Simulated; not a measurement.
Geometry relaxation of N2

The run: geometry relaxation of N2. Method and program: RKS PBE0-D4/def2-TZVP.

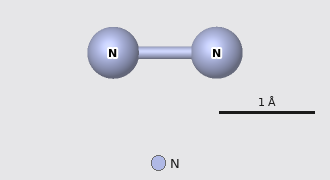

Figure 1. The starting structure (ball-and-stick view, seen on its broad side). Bond lengths as drawn: N–N 1.09 Å.

Results in brief:

| quantity | value |
| --- | --- |
| outcome | converged |
| total energy | −2978.1934 eV |
| mean-field energy | −2978.1854 eV |
| dispersion energy | −0.0080 eV |
| SCF solution under orbital rotations | stable |
| largest force (length of the vector) at the end | under 0.001 eV/Å |
| dipole moment | 0.00 D |
| hardware | 4 threads of Arm Neoverse V2, 23 GiB of memory available, shared host |
| wall time | 0.55 s (CPU time 1.6 s) |
| peak memory | 0.43 GiB |

Input:
```yaml
crystal:
  periodic: [false, false, false]
  atoms:
    - {symbol: N, position_ang: [0.090483, 0.486092, 2.398436]}
    - {symbol: N, position_ang: [0.406843, 0.251355, 3.413632]}
basis:
  gaussian: {orbitals: def2-TZVP}
hamiltonian: {xc: pbe0, dispersion: d4}
relax: {f_tol: 0.005, max_steps: 200}
```

Launch command:
```bash
dft run in.yaml --threads 4 --pin off --events-out ev --progress --plain --max-ram 9574MiB
```

The program's output:
```
Functional definition: PBE0
  name "PBE0"
  cite "Adamo & Barone, J. Chem. Phys. 110, 6158 (1999) doi:10.1063/1.478522"
  cite "Perdew, Burke & Ernzerhof, Phys. Rev. Lett. 77, 3865 (1996) doi:10.1103/PhysRevLett.77.3865"
  parent pbe
  parameter a = 0.25
  parameter kappa = 0.804
  parameter beta = 0.06672455060314922
  exchange = (1 - a)*pbe_x(kappa = kappa, mu = beta*pi^2/3) + a*exact_x
  correlation = pbe_c(beta = beta)
310 factors; their error is unknown
mean field evaluation 1: about -2977.2079 eV, gradient 2.3e1 eV
mean field evaluation 2: about -2977.7425 eV, gradient 1.5e1 eV
mean field evaluation 4: about -2978.1695 eV, gradient 6.8e-2 eV
mean field evaluation 8: about -2978.1854 eV, gradient 3.4e-3 eV
mean field -2978.18538426 eV, -109.4462941851 hartree, gradient 5.6e-6 eV, S^2 0.000000; 0 other end points of the search recorded, 0 dependent functions left out
the calculation of the forces begins
reference -2978.18539998 eV, -109.4462947627 hartree; 7, 7 occupied and 55, 55 virtual orbitals, 310 factors
relax step   1: F+E_penalty+E_count = -2978.19337352 eV  Δ(F+E_penalty+E_count) = +0.000e0 eV  max|allowed force component| = 7.885e-2 eV/Å  Δτ_max = 0.0000 Å  (21 SCF iters, accepted)
these checks for a lower state are left out or cut short: starts, cluster_reference, orbital_swaps, neighbouring_geometries, increment
310 factors; their error is unknown
mean field evaluation 16: about -2978.1854 eV, gradient 5.7e-5 eV
mean field -2978.18540595 eV, -109.4462949820 hartree, gradient 4.7e-6 eV, S^2 0.000000; 0 other end points of the search recorded, 0 dependent functions left out
the calculation of the forces begins
reference -2978.18542167 eV, -109.4462955598 hartree; 7, 7 occupied and 55, 55 virtual orbitals, 310 factors
relax step   2: F+E_penalty+E_count = -2978.19339520 eV  Δ(F+E_penalty+E_count) = -2.167e-5 eV  max|allowed force component| = 1.468e-2 eV/Å  Δτ_max = 0.0003 Å  (28 SCF iters, accepted)
these checks for a lower state are left out or cut short: starts, cluster_reference, orbital_swaps, neighbouring_geometries, increment
310 factors; their error is unknown
mean field -2978.18540673 eV, -109.4462950107 hartree, gradient 4.7e-6 eV, S^2 0.000000; 0 other end points of the search recorded, 0 dependent functions left out
the calculation of the forces begins
reference -2978.18542245 eV, -109.4462955884 hartree; 7, 7 occupied and 55, 55 virtual orbitals, 310 factors
relax step   3: F+E_penalty+E_count = -2978.19339598 eV  Δ(F+E_penalty+E_count) = -7.808e-7 eV  max|allowed force component| = 1.772e-5 eV/Å  Δτ_max = 0.0000 Å  (28 SCF iters, accepted)
310 factors; their error is unknown
mean field evaluation 32: about -2978.1854 eV, gradient 5.7e-5 eV
```

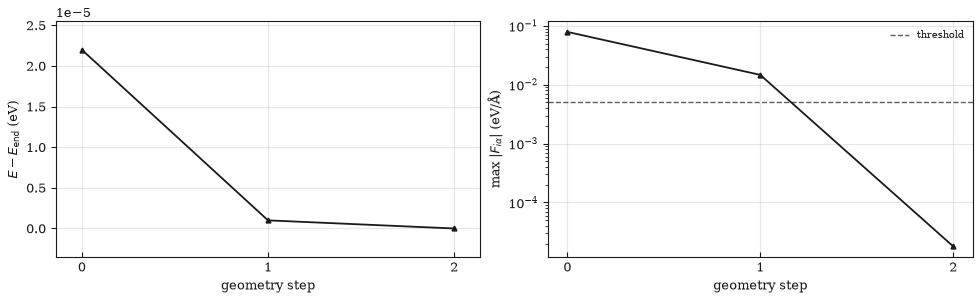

Figure 2. Progress of the relaxation, step by step (the first geometry is step 0 here and step 1 in the log). No atom moves by more than 0.005 Å after the best rigid fit. Over 2 geometry steps the energy falls by next to nothing (0.0 eV). The largest force component goes from 0.079 to under 0.0001 eV/Å.

```
mean field -2978.18540673 eV, -109.4462950107 hartree, gradient 4.7e-6 eV, S^2 0.000000; 1 other end points of the search recorded, 0 dependent functions left out
the calculation of the forces begins
reference -2978.18542245 eV, -109.4462955884 hartree; 7, 7 occupied and 55, 55 virtual orbitals, 310 factors
Total energy: -2978.19341170 eV, -109.4465891880 hartree
Atom 0 at     0.090406     0.486149     2.398188 Å, force     0.000006    -0.000004     0.000018 eV/Å
Atom 1 at     0.406920     0.251298     3.413880 Å, force    -0.000006     0.000004    -0.000018 eV/Å
Dipole moment:    -0.000000     0.000000    -0.000000 e Å
```

Trajectory as extended XYZ (Å, eV, eV/Å), 3 frames, from step=1 to step=3:
```
2
Properties=species:S:1:pos:R:3:forces:R:3 step=1 energy=-2978.19337
N     0.0905    0.4861    2.3984   -0.0246   0.0182  -0.0788
N     0.4068    0.2514    3.4136    0.0246  -0.0182   0.0788
2
Properties=species:S:1:pos:R:3:forces:R:3 step=2 energy=-2978.19339
N     0.0904    0.4862    2.3981    0.0046  -0.0034   0.0147
N     0.4069    0.2513    3.4139   -0.0046   0.0034  -0.0147
2
Properties=species:S:1:pos:R:3:forces:R:3 step=3 energy=-2978.19340
N     0.0904    0.4861    2.3982    0.0000   0.0000   0.0000
N     0.4069    0.2513    3.4139    0.0000   0.0000   0.0000
```
